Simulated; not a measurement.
# Run report: BiTe, geometry relaxation

- system: BiTe (Fm-3m, 2 atoms in the cell)
- method: DFT, PBEsol, dispersion d4, plane waves, PAW, no spin polarisation

The structure derives from an entry of the Crystallography Open Database. Figures and captions count atoms from 1; the log counts them from 0 in places.

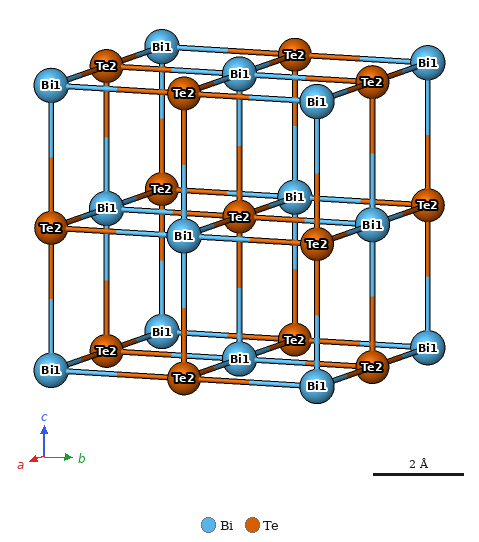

Figure 1. The starting structure (ball-and-stick view of the cell 4 times as large as that of the calculation, set on its symmetry axes, seen slightly off an axis; atoms are numbered from 1 in the order of the input). An atom can appear more than once, as a periodic image. Near neighbours in the periodic cell (some may lie outside the picture): Bi has 6 Te at 3.23 to 3.24 Å; Te has 6 Bi at 3.23 to 3.24 Å.

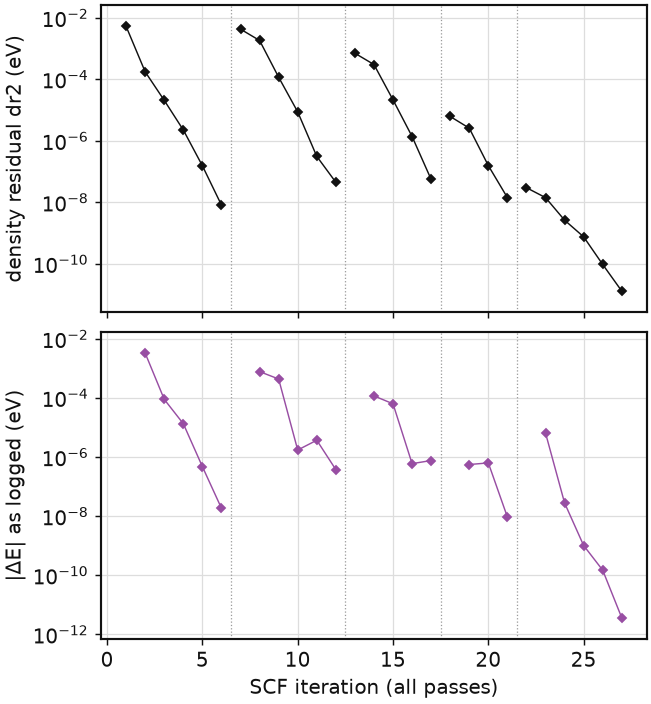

Figure 2. Convergence of the self-consistent field: density residual dr2 and size of the energy change against the SCF iteration. The dotted lines part the SCF passes of the relaxation: geometry steps, rejected trials and re-solves on a re-selected basis. The 5 passes take 4 to 6 iterations each, 27 in all.

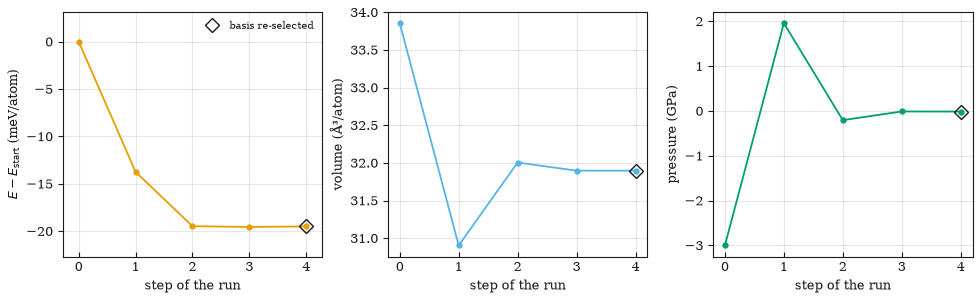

Figure 3. Progress of the relaxation, step by step (the first geometry is step 0 here and step 1 in the log).

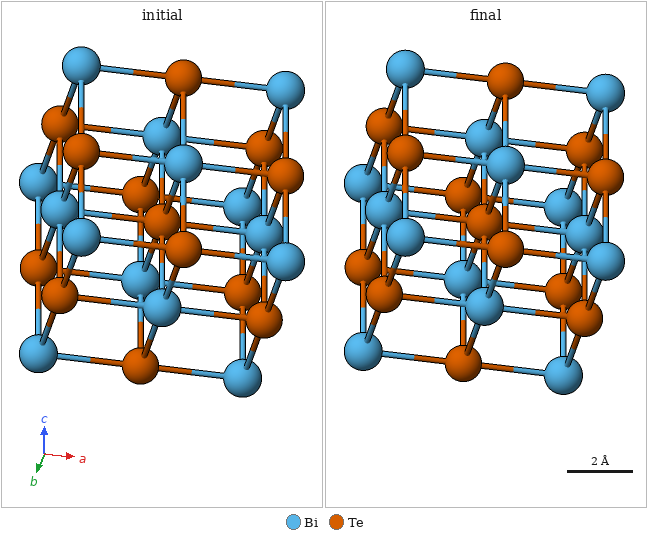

Figure 4. Before (left) and after (right) the relaxation, at one scale (ball-and-stick view of the cell 4 times as large as that of the calculation, set on its symmetry axes, seen at an oblique angle). No atom moves by more than 0.005 Å relative to the cell. Cell: a = b = c 6.470 → 6.343 Å (−2.0 %). Volume −5.8 %. Among the contacts that change: Bi1–Te2 3.235 → 3.171 Å. The space group stays Fm-3m (No. 225). After 3 geometry steps the energy has fallen by 19.6 meV per atom. All forces vanish by symmetry, so only the cell relaxes. The pressure goes from −3.00 to −0.01 GPa. A last SCF at the same geometry on a re-selected plane-wave basis shifts the energy by +0.1 meV per atom. (Atoms are counted from 1 in the order of the input.)

The input that produced these results follows, with the program's output.

### The input
```yaml
crystal:
  lattice:
    - [0.0, 3.235, 3.235]
    - [3.235, 0.0, 3.235]
    - [3.235, 3.235, 0.0]
  atoms:
    - { symbol: Bi, position: [0.0, 0.0, 0.0] }
    - { symbol: Te, position: [0.5, 0.5, 0.5] }
basis:
  ecutwfc: 500
kpoints:
  mp_grid: { grid: [12, 12, 12] }
hamiltonian:
  xc: pbesol
  dispersion: d4
scf:
  occupations: { method: gaussian, width: 0.1 }
output:
  forces: true
  eigenvalues: true
  stress: true
relax:
  adjacent_minimum: "off"
  f_tol: 0.005
  max_steps: 80
  cell: { stress_tol: 0.05 }
```

Command:
```bash
dft run input.yaml --threads 2 --pin off --max-ram 5120MiB --backend cpu --events-out ev --progress --plain --runs-dir out
```

### Log
```
Engine: dft, x86_64-unknown-linux-gnu
Pseudopotentials: kind: paw
Pseudopotential: Bi, paw, valence charge 15, recommended cutoff 420 eV (normal), Bi.paw
Pseudopotential: Te, paw, valence charge 16, recommended cutoff 420 eV (normal), Te.paw
Functional definition: PBEsol
  exchange = pbesol_x
  correlation = pbesol_c
Crystal: 2 atoms, lattice volume = 67.710 Å³
Basis set: ecut = 500 eV, 1759 PW (Γ), exchange–correlation on 72×72×72 points (8 copies of the dense FFT grid, shifted against one another)
Bands: 20, of which v1, the nominal top of the filled ones, is band 16 counted from 1 (15 counted from 0)
Symmetry: 48 space group operations
Space group: Fm-3m (ITA 225), of the structure as read, at distance tolerance 4.1e-5 Å
k-points: 72 of 1728
Non-local potential: Bi, projectors of the file, l = 0: 2, l = 1: 2, l = 2: 2, l = 3: 2
Non-local potential: Te, projectors of the file, l = 0: 2, l = 1: 2, l = 2: 2, l = 3: 2
PAW form: soft (Blöchl's): semilocal exchange-correlation on the pseudo side does not see the compensation charge
PAW frozen core: Bi, regenerated for the run's functional, and the local potential with it (the file was generated under x = pbe(κ = 0.804, μ = 0.2195149727645171), c = pbe(β = 0.06672455060314922))
PAW frozen core: Te, regenerated for the run's functional, and the local potential with it (the file was generated under x = pbe(κ = 0.804, μ = 0.2195149727645171), c = pbe(β = 0.06672455060314922))
PAW one-centre angular grid: Bi, 590 points (default); XC on 64 Gauss nodes
PAW one-centre angular grid: Te, 590 points (default); XC on 64 Gauss nodes
Initial density: superposition of atomic densities (neutral atoms: chi_scale 0, normalization atom), corrected by the library's trained network
Initial wavefunctions: pseudopotential atomic-orbital guess
Functional: x = pbesol(κ = 0.804, μ = 0.12345679012345678), c = pbesol(β = 0.046)
SCF iter   1: F=—  HF=-19144.237617 eV  |F-HF|=—  |Δ(HF+E_count)|=         —  Δρ=2.13e-3  dr2=5.28e-3  ethr=1.77e-3  ⟨swp⟩=6.3  Hψ=7387  notcnv=0
preconditioner: auto → LDOS  [metal: Δε(μ)=0.024 eV  Ē_g=9.440 eV  σ=0.100 eV  W_gap=0.13  n_scr=14 (ndim 8)  ℏωp=15.0 eV  f_vac=0.012  D(μ)=1.23/eV (n_scr^D=8)  β→1.0]
SCF iter   2: F=—  HF=-19144.234326 eV  |F-HF|=—  |Δ(HF+E_count)|=   3.29e-3  Δρ=4.66e-4  dr2=1.76e-4  ethr=1.70e-5  ⟨swp⟩=2.7  Hψ=3239  notcnv=0
preconditioner: auto → Kerker (q_TF=auto, 2.395 Å⁻¹)  [metal: Δε(μ)=0.055 eV  Ē_g=9.448 eV  σ=0.100 eV  W_gap=0.29  n_scr=14 (ndim 8)  ℏωp=15.0 eV  f_vac=0.007  D(μ)=1.28/eV (n_scr^D=8)  β→0.5]
SCF iter   3: F=—  HF=-19144.234236 eV  |F-HF|=—  |Δ(HF+E_count)|=   9.00e-5  Δρ=1.76e-4  dr2=2.08e-5  ethr=5.68e-7  ⟨swp⟩=2.0  Hψ=2524  notcnv=0
SCF iter   4: F=—  HF=-19144.234222 eV  |F-HF|=—  |Δ(HF+E_count)|=   1.35e-5  Δρ=5.95e-5  dr2=2.26e-6  ethr=6.71e-8  ⟨swp⟩=2.6  Hψ=2128  notcnv=0
SCF iter   5: F=—  HF=-19144.234222 eV  |F-HF|=—  |Δ(HF+E_count)|=   4.76e-7  Δρ=1.48e-5  dr2=1.55e-7  ethr=7.28e-9  ⟨swp⟩=2.5  Hψ=2580  notcnv=0
SCF iter   6: F=-19144.234222 eV  HF=-19144.234222 eV  |F-HF|=7.37e-9  |Δ(HF+E_count)|=   1.86e-8  Δρ=3.44e-6  dr2=8.17e-9  ethr=3.23e-10  ⟨swp⟩=7.9  Hψ=7677  notcnv=0
SCF 1 converged in 6 iterations: F = -19144.234222 eV  dr2 = 8.17e-9
  greatest PAW one-centre occupation: 0.998 electrons in one spin orbital (limit 2), on the Te atom at site 1 (counted from 0), in its partial waves of l = 2
relax step   1: F+E_penalty+E_count = -19144.23422177 eV  Δ(F+E_penalty+E_count) = +0.000e0 eV  max|allowed force component| = 2.025e-29 eV/Å  Δτ_max = 0.0000 Å  P = -3.002 GPa  Ω = 67.710 Å³  (6 SCF iters, dr2 threshold 1.00e-7 eV, accepted)
Crystal: 2 atoms, lattice volume = 61.807 Å³
Basis set: ecut = 500 eV, 1471 PW (Γ), exchange–correlation on 72×72×72 points (8 copies of the dense FFT grid, shifted against one another)
Initial density: handed on by an earlier stage of this run
Initial wavefunctions: those handed on with the density
iter 1 solved again at ethr=1.55e-5 eV; its pass at ethr=3.10e-3 eV (dr2=4.79e-3 eV) is discarded
SCF iter   1: F=—  HF=-19144.262928 eV  |F-HF|=—  |Δ(HF+E_count)|=         —  Δρ=1.92e-3  dr2=4.32e-3  ethr=1.55e-5  ⟨swp⟩=3.3  Hψ=9979  notcnv=0
preconditioner: auto → Kerker (q_TF=auto, 2.432 Å⁻¹)  [metal: Δε(μ)=0.053 eV  Ē_g=9.848 eV  σ=0.100 eV  W_gap=0.29  n_scr=14 (ndim 8)  ℏωp=15.7 eV  f_vac=0.000  D(μ)=1.01/eV (n_scr^D=0)]
SCF iter   2: F=—  HF=-19144.262145 eV  |F-HF|=—  |Δ(HF+E_count)|=   7.83e-4  Δρ=1.27e-3  dr2=1.85e-3  ethr=1.39e-5  ⟨swp⟩=1.0  Hψ=1446  notcnv=0
SCF iter   3: F=—  HF=-19144.261704 eV  |F-HF|=—  |Δ(HF+E_count)|=   4.41e-4  Δρ=3.10e-4  dr2=1.18e-4  ethr=5.96e-6  ⟨swp⟩=2.0  Hψ=1669  notcnv=0
SCF iter   4: F=—  HF=-19144.261706 eV  |F-HF|=—  |Δ(HF+E_count)|=   1.74e-6  Δρ=9.23e-5  dr2=8.78e-6  ethr=3.79e-7  ⟨swp⟩=2.3  Hψ=1929  notcnv=0
SCF iter   5: F=—  HF=-19144.261710 eV  |F-HF|=—  |Δ(HF+E_count)|=   3.73e-6  Δρ=2.37e-5  dr2=3.14e-7  ethr=2.83e-8  ⟨swp⟩=2.2  Hψ=2045  notcnv=0
SCF iter   6: F=-19144.261710 eV  HF=-19144.261710 eV  |F-HF|=2.02e-9  |Δ(HF+E_count)|=   3.78e-7  Δρ=9.05e-6  dr2=4.51e-8  ethr=6.45e-10  ⟨swp⟩=7.1  Hψ=7581  notcnv=0
SCF 2 converged in 6 iterations: F = -19144.261710 eV  dr2 = 4.51e-8
relax step   2: F+E_penalty+E_count = -19144.26171030 eV  Δ(F+E_penalty+E_count) = -2.749e-2 eV  max|allowed force component| = 7.954e-30 eV/Å  Δτ_max = 0.0000 Å  P = +1.958 GPa  Ω = 61.807 Å³  energy of the carried Pulay correction = +2.215e-4 eV  (6 SCF iters, dr2 threshold 2.00e-7 eV, accepted)
Crystal: 2 atoms, lattice volume = 64.010 Å³
Basis set: ecut = 500 eV, 1639 PW (Γ), exchange–correlation on 72×72×72 points (8 copies of the dense FFT grid, shifted against one another)
iter 1 solved again at ethr=2.72e-6 eV; its pass at ethr=3.10e-3 eV (dr2=8.43e-4 eV) is discarded
SCF iter   1: F=—  HF=-19144.273358 eV  |F-HF|=—  |Δ(HF+E_count)|=         —  Δρ=7.67e-4  dr2=7.11e-4  ethr=2.72e-6  ⟨swp⟩=3.1  Hψ=9706  notcnv=0
preconditioner: auto → Kerker (q_TF=auto, 2.418 Å⁻¹)  [metal: Δε(μ)=0.036 eV  Ē_g=9.691 eV  σ=0.100 eV  W_gap=0.20  n_scr=14 (ndim 8)  ℏωp=15.4 eV  f_vac=0.006  D(μ)=1.09/eV (n_scr^D=8)]
SCF iter   2: F=—  HF=-19144.273240 eV  |F-HF|=—  |Δ(HF+E_count)|=   1.18e-4  Δρ=5.10e-4  dr2=3.05e-4  ethr=2.29e-6  ⟨swp⟩=1.0  Hψ=1440  notcnv=0
SCF iter   3: F=—  HF=-19144.273176 eV  |F-HF|=—  |Δ(HF+E_count)|=   6.38e-5  Δρ=1.28e-4  dr2=2.16e-5  ethr=9.84e-7  ⟨swp⟩=1.9  Hψ=1631  notcnv=0
SCF iter   4: F=—  HF=-19144.273177 eV  |F-HF|=—  |Δ(HF+E_count)|=   6.02e-7  Δρ=3.59e-5  dr2=1.39e-6  ethr=6.97e-8  ⟨swp⟩=2.2  Hψ=1892  notcnv=0
SCF iter   5: F=-19144.273177 eV  HF=-19144.273177 eV  |F-HF|=7.64e-8  |Δ(HF+E_count)|=   7.67e-7  Δρ=9.99e-6  dr2=5.58e-8  ethr=6.45e-10  ⟨swp⟩=7.9  Hψ=7973  notcnv=0
SCF 3 converged in 5 iterations: F = -19144.273177 eV  dr2 = 5.58e-8
relax step   3: F+E_penalty+E_count = -19144.27317749 eV  Δ(F+E_penalty+E_count) = -1.147e-2 eV  max|allowed force component| = 6.574e-30 eV/Å  Δτ_max = 0.0000 Å  P = -0.206 GPa  Ω = 64.010 Å³  energy of the carried Pulay correction = +1.365e-4 eV  (5 SCF iters, dr2 threshold 2.00e-7 eV, accepted)
Crystal: 2 atoms, lattice volume = 63.793 Å³
iter 1 solved again at ethr=4.82e-8 eV; its pass at ethr=3.10e-3 eV (dr2=1.50e-5 eV) is discarded
SCF iter   1: F=—  HF=-19144.273334 eV  |F-HF|=—  |Δ(HF+E_count)|=         —  Δρ=7.20e-5  dr2=6.23e-6  ethr=4.82e-8  ⟨swp⟩=3.0  Hψ=8975  notcnv=0
preconditioner: auto → Kerker (q_TF=auto, 2.419 Å⁻¹)  [metal: Δε(μ)=0.032 eV  Ē_g=9.706 eV  σ=0.100 eV  W_gap=0.18  n_scr=14 (ndim 8)  ℏωp=15.4 eV  f_vac=0.003  D(μ)=1.07/eV (n_scr^D=8)]
SCF iter   2: F=—  HF=-19144.273334 eV  |F-HF|=—  |Δ(HF+E_count)|=   5.62e-7  Δρ=4.74e-5  dr2=2.60e-6  ethr=2.01e-8  ⟨swp⟩=1.0  Hψ=1440  notcnv=0
SCF iter   3: F=—  HF=-19144.273333 eV  |F-HF|=—  |Δ(HF+E_count)|=   6.37e-7  Δρ=1.11e-5  dr2=1.57e-7  ethr=8.39e-9  ⟨swp⟩=2.0  Hψ=1658  notcnv=0
SCF iter   4: F=-19144.273333 eV  HF=-19144.273333 eV  |F-HF|=2.21e-9  |Δ(HF+E_count)|=   9.38e-9  Δρ=3.56e-6  dr2=1.43e-8  ethr=3.41e-10  ⟨swp⟩=6.8  Hψ=6983  notcnv=0
SCF 4 converged in 4 iterations: F = -19144.273333 eV  dr2 = 1.43e-8
relax step   4: F+E_penalty+E_count = -19144.27333295 eV  Δ(F+E_penalty+E_count) = -1.555e-4 eV  max|allowed force component| = 9.532e-30 eV/Å  Δτ_max = 0.0000 Å  P = -0.012 GPa  Ω = 63.793 Å³  energy of the carried Pulay correction = +1.447e-4 eV  (4 SCF iters, dr2 threshold 1.06e-7 eV, accepted)
Initial wavefunctions: pseudopotential atomic-orbital guess (no wavefunctions were taken with the density)
iter 1 solved again at ethr=1.94e-7 eV; its pass at ethr=3.10e-3 eV (dr2=6.03e-5 eV) is discarded
SCF iter   1: F=—  HF=-19144.273232 eV  |F-HF|=—  |Δ(HF+E_count)|=         —  Δρ=1.42e-5  dr2=3.00e-8  ethr=1.94e-7  ⟨swp⟩=3.8  Hψ=11671  notcnv=0
eigensolver tolerance schedule: the retry pair's looser diagonalisation over-reported the residual by 2006.90 of it (diagonalisation noise at 0.14 of the residual, at the tolerance the schedule requests for it); recorded, not acted on — ethr = c·dr2/N_el stays at c = 1.0e-1
preconditioner: auto → Kerker (q_TF=auto, 2.419 Å⁻¹)  [metal: Δε(μ)=0.033 eV  Ē_g=9.706 eV  σ=0.100 eV  W_gap=0.18  n_scr=14 (ndim 8)  ℏωp=15.4 eV  f_vac=0.004  D(μ)=1.07/eV (n_scr^D=8)]
SCF iter   2: F=—  HF=-19144.273225 eV  |F-HF|=—  |Δ(HF+E_count)|=   6.54e-6  Δρ=8.48e-6  dr2=1.43e-8  ethr=9.68e-11  ⟨swp⟩=3.0  Hψ=3506  notcnv=0
SCF iter   3: F=—  HF=-19144.273225 eV  |F-HF|=—  |Δ(HF+E_count)|=   2.81e-8  Δρ=2.93e-6  dr2=2.64e-9  ethr=4.60e-11  ⟨swp⟩=2.0  Hψ=2563  notcnv=0
SCF iter   4: F=—  HF=-19144.273225 eV  |F-HF|=—  |Δ(HF+E_count)|=   1.02e-9  Δρ=1.16e-6  dr2=7.58e-10  ethr=8.52e-12  ⟨swp⟩=2.0  Hψ=2325  notcnv=0
SCF iter   5: F=—  HF=-19144.273225 eV  |F-HF|=—  |Δ(HF+E_count)|=  1.49e-10  Δρ=3.70e-7  dr2=9.55e-11  ethr=2.44e-12  ⟨swp⟩=2.0  Hψ=2497  notcnv=0
SCF iter   6: F=-19144.273225 eV  HF=-19144.273225 eV  |F-HF|=2.55e-11  |Δ(HF+E_count)|=  3.64e-12  Δρ=1.74e-7  dr2=1.30e-11  ethr=1.00e-12  ⟨swp⟩=6.3  Hψ=7352  notcnv=0
SCF 5 converged in 6 iterations: F = -19144.273225 eV  dr2 = 1.30e-11
relax step   5: F+E_penalty+E_count = -19144.27322501 eV  Δ(F+E_penalty+E_count) = +1.079e-4 eV  max|allowed force component| = 9.335e-30 eV/Å  Δτ_max = 0.0000 Å  P = -0.014 GPa  Ω = 63.793 Å³  stress off target by 1.44e-2 GPa  SCF on the basis re-selected at this cell (its energy is not comparable with the rows above)  (6 SCF iters)
basis re-selected at this cell: Δ(F+E_penalty+E_count) = +1.079e-4 eV, ΔP = -0.003 GPa vs the last step (what re-selecting the basis moved, of the pressure what is left beyond the Pulay correction that the steps carried, after the strain that the cell walked since its last selection, with what the two solves' SCF thresholds leave and, on support functions, any second-order correction that the steps lacked; it is no measure of the basis error at this ecutwfc). This SCF's stress stands 1.44e-2 GPa from its target on what of the cell is left free (relax.cell.stress_tol is 5.00e-2 GPa) and its largest allowed force component is 9.33e-30 eV/Å (relax.f_tol is 5.00e-3 eV/Å): within both
SCF converged after 6 iterations
Free energy (F): -19144.273225 eV
Harris-Foulkes:  -19144.273225 eV  (|F-HF|=2.55e-11)
Internal energy: -19144.267866 eV  (E = F + TS)
E sigma→0 (E₀):  -19144.270546 eV
Entropy (-TS):   -0.005359 eV (-2.679 meV/atom)
Fermi energy:    10.575616 eV
--- Per-component energies (eV) ---
  E_band       = -342.046489
  E_kinetic    = 484.077713
  E_local      = -2670.238036  (includes V_loc(G=0)·N_el)
  E_nonlocal   = 254.299214
  E_hartree    = 1253.030620
  E_xc         = -274.456001
  E_vxc        = -249.301611  (∫ρ·V_xc dr)
  E_paw        = -15093.783107  (= ΣΔE_a)
  E_vpaw       = -666.944460  (= ΣTr[D̂ρ^β])
  E_aug_tail   = -0.000319  (compensation charges beyond the density's cutoff)
  E_ewald      = -3097.061414
  E_disp       = -0.601103  (pairwise vdW)
  E_core_change = 0.464567  (= ΣΔE_core)
  E_smearing   = -0.005359  (= −TS)
  E_closure    = 0.000000  (closes the sum)
  Σ components = -19144.273225   (vs F -19144.273225, Δ=0.00e0)
--- Forces (eV/Å), atoms counted from 1 ---
  atom   1  Bi    -0.00000000     0.00000000     0.00000000
  atom   2  Te     0.00000000    -0.00000000     0.00000000
  max |Σ_I F_I| component: 1.71e-29 eV/Å
--- Stress (GPa, compression-positive) ---
       -0.014436      -0.000000      -0.000000
       -0.000000      -0.014436      -0.000000
       -0.000000      -0.000000      -0.014436
  P = ⅓ Tr σ = -0.0144 GPa (-0.144 kbar)
--- Band table (eV; the first three rows and the last of 72) ---
  k-point 0: bands = ["-26.7273", "-26.7273", "-26.7239", "-26.7239", "-26.7239", "-12.5098", "-12.5098", "-12.5012", "-12.5012", "-12.5012", "-3.3694", "2.6844", "7.8981", "7.8981", "7.8981", "12.8690", "12.8690", "12.8690", "15.1587", "15.1587"]
  k-point 1: bands = ["-26.7273", "-26.7273", "-26.7239", "-26.7239", "-26.7239", "-12.5102", "-12.5102", "-12.5010", "-12.5007", "-12.5007", "-3.3022", "2.4929", "7.9187", "7.9187", "7.9855", "12.5309", "12.5872", "12.5872", "15.0235", "15.2922"]
  k-point 2: bands = ["-26.7272", "-26.7272", "-26.7239", "-26.7238", "-26.7238", "-12.5114", "-12.5114", "-12.5006", "-12.4993", "-12.4993", "-3.1019", "1.9818", "7.9837", "7.9837", "8.1933", "11.8236", "11.9519", "11.9519", "14.9826", "15.6771"]
  k-point 71: bands = ["-26.7274", "-26.7268", "-26.7235", "-26.7235", "-26.7228", "-12.5243", "-12.5106", "-12.4969", "-12.4969", "-12.4875", "-0.8313", "-0.4131", "5.2466", "5.2466", "8.9832", "10.3221", "14.6894", "14.6894", "15.8105", "15.8105"]
--- Relaxed structure (4 steps of the walk, 4 accepted, 1 SCFs on fresh bases) ---
  F+E_penalty+E_count = -19144.27322501 eV   max|allowed force component| = 9.335e-30 eV/Å   (the final SCF, on the basis selected at the relaxed cell)
  cell:  # Å, volume = 63.7934 Å³
    - [8.789516756744894e-34, 3.1713816614808694, 3.1713816614808694]
    - [3.1713816614808694, -1.6177806204443496e-33, 3.1713816614808694]
    - [3.1713816614808694, 3.1713816614808694, 1.0190744065791202e-34]
  atoms:
    - { symbol: Bi, position: [4.0929732203016223e-35, -8.682064406732171e-36, -3.8449142372530664e-35] }
    - { symbol: Te, position: [0.5, 0.5, 0.5] }
```

### Trajectory as extended XYZ (Å, eV, eV/Å), 5 frames, from step=1 to step=5
```
2
Lattice="0.0000 3.2350 3.2350 3.2350 0.0000 3.2350 3.2350 3.2350 0.0000" Properties=species:S:1:pos:R:3:forces:R:3 step=1 energy=-19144.23422 pressure_GPa=-3.00
Bi    0.0000    0.0000    0.0000    0.0000   0.0000   0.0000
Te    3.2350    3.2350    3.2350    0.0000   0.0000   0.0000
2
Lattice="0.0000 3.1381 3.1381 3.1381 0.0000 3.1381 3.1381 3.1381 0.0000" Properties=species:S:1:pos:R:3:forces:R:3 step=2 energy=-19144.26171 pressure_GPa=1.96
Bi    0.0000    0.0000    0.0000    0.0000   0.0000   0.0000
Te    3.1381    3.1381    3.1381    0.0000   0.0000   0.0000
2
Lattice="0.0000 3.1750 3.1750 3.1750 0.0000 3.1750 3.1750 3.1750 0.0000" Properties=species:S:1:pos:R:3:forces:R:3 step=3 energy=-19144.27318 pressure_GPa=-0.21
Bi    0.0000    0.0000    0.0000    0.0000   0.0000   0.0000
Te    3.1750    3.1750    3.1750    0.0000   0.0000   0.0000
2
Lattice="0.0000 3.1714 3.1714 3.1714 0.0000 3.1714 3.1714 3.1714 0.0000" Properties=species:S:1:pos:R:3:forces:R:3 step=4 energy=-19144.27333 pressure_GPa=-0.01
Bi    0.0000    0.0000    0.0000    0.0000   0.0000   0.0000
Te    3.1714    3.1714    3.1714    0.0000   0.0000   0.0000
2
Lattice="0.0000 3.1714 3.1714 3.1714 0.0000 3.1714 3.1714 3.1714 0.0000" Properties=species:S:1:pos:R:3:forces:R:3 step=5 energy=-19144.27323 pressure_GPa=-0.01
Bi    0.0000    0.0000    0.0000    0.0000   0.0000   0.0000
Te    3.1714    3.1714    3.1714    0.0000   0.0000   0.0000
```

### Results in brief

- outcome: converged
- space group (tolerance 0.01 Å): Fm-3m (225)
- electrons treated: 31
- free energy: −19144.2732 eV
- Fermi energy: 10.576 eV
- gap on the k-point mesh: none (metallic)
- pressure: −0.01 GPa
- final volume: 63.79 Å³
- largest force (length of the vector) at the end: under 0.001 eV/Å
- final cell: a = 4.485 Å, b = 4.485 Å, c = 4.485 Å, α = 60.00°, β = 60.00°, γ = 60.00°
- hardware: 2 threads of Intel Xeon (Granite Rapids), 144 GiB of memory available, shared host
- wall time: 9.1 s (CPU time 18 s)
- peak memory: 0.5 GiB

### Notes

Settings chosen away from the usual ones: hamiltonian.dispersion set to d4; hamiltonian.xc set to pbesol (from r2scan). Spin–orbit coupling is left out, which matters for Bi.
